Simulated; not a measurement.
**KFeN: density, localisation and related maps**

```
Fe K N
1.0
    -1.54084    2.66881    0.00000
     1.54084    2.66881    0.00000
     0.00000    1.77921   -5.51026
Fe K N
1 1 1
Cartesian
  0.0205 3.5935 -2.1178
  0.0296 1.7740 -5.0509
  0.0061 1.7895 -1.7447
```

Space group P1; a structure from a database of computed crystals, not necessarily the ambient phase; changed on purpose from its base cell (atoms moved at random by about 0.05 A); not relaxed (largest force 0.7 eV/Å); the program warned that a starting moment wasn't kept; spin-polarised, but the moments vanished.

Theory: the program Kohn-Sham DFT of a periodic cell, PBE, built-in PAW.

The density is the valence pseudo-density of a PAW calculation; it isn't the true density close to the nuclei.

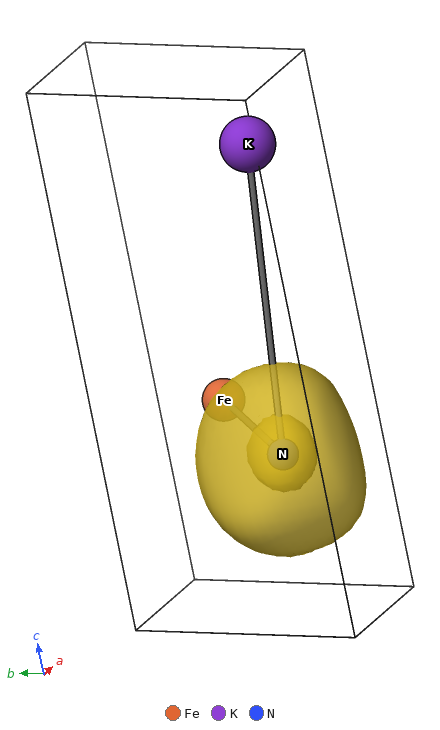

Figure 1. Isosurface of the ELF at 0.6 (yellow), seen at an oblique angle. Only the valence region is drawn (cores and ρ < 0.01 e/Å³ removed). Sticks mark near contacts.

Where are the electrons localised?

The surface consists of one region wrapped around N (its valence shell), counted in one cell of 3 atoms. Regions shared between cells count once. Along the contacts the grid gives the following. Fe–N (1.79 Å): the ELF peaks at about 0.85 in the valence shell of N, 0.6 Å from its nucleus, and is about 0.35 at the midpoint. K–N (2.81 Å): the ELF is about 0.05 at the midpoint: a largely ionic contact.

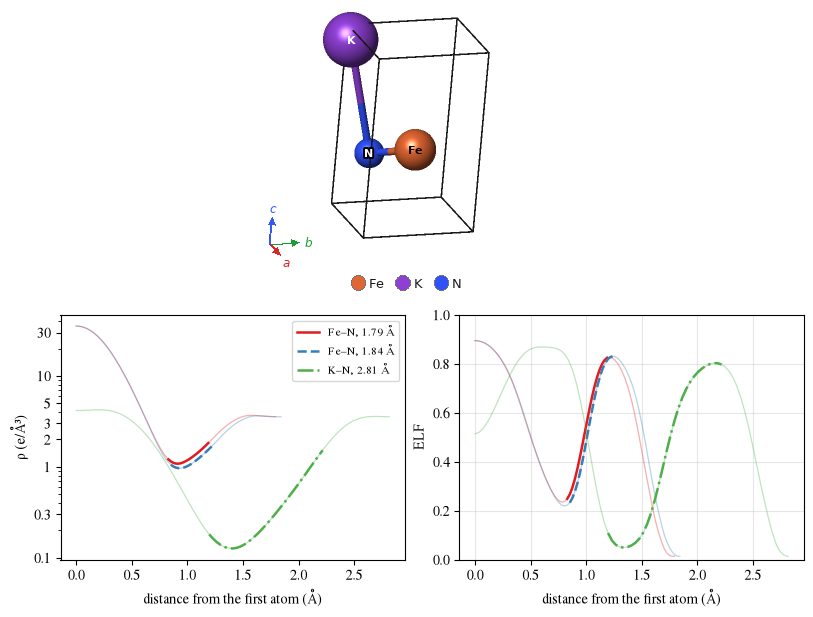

Figure 2. Valence charge density (pseudo) and electron localisation function along straight lines between neighbouring atoms. Thin, pale parts lie inside the atomic spheres. The structure is drawn too.

Compare the contacts.

Fe–N (1.79 Å): ρ is about 1.1 e/Å³ halfway; the ELF peaks at about 0.85 in the valence shell of N, 0.6 Å from its nucleus, and is about 0.35 at the midpoint.
Fe–N (1.84 Å): ρ at the midpoint is about 0.97 e/Å³; the ELF peaks at about 0.85 in the valence shell of N, 0.6 Å from its nucleus, and is about 0.30 at the midpoint.
K–N (2.81 Å): ρ is about 0.13 e/Å³ halfway; the ELF is about 0.05 at the midpoint; a closed-shell, largely ionic contact.

Does the calculation give a band gap?

It is gapped, with a Kohn–Sham gap of 0.41 eV on the k-point mesh (the band edges may lie off the mesh, which would make the gap smaller).

Run time: the PBE single point behind this (3 atoms in its input) took 2.7 min of wall time on 2 threads of Intel Xeon at 2.5 GHz (Skylake/Cascade Lake), with a peak memory of 1.1 GiB. The command was `dft run input.yaml --threads 2 --pin off --max-ram 5120MiB --backend cpu --events-out ev --progress --plain --runs-dir out`. The host was shared, and the program was a development build.
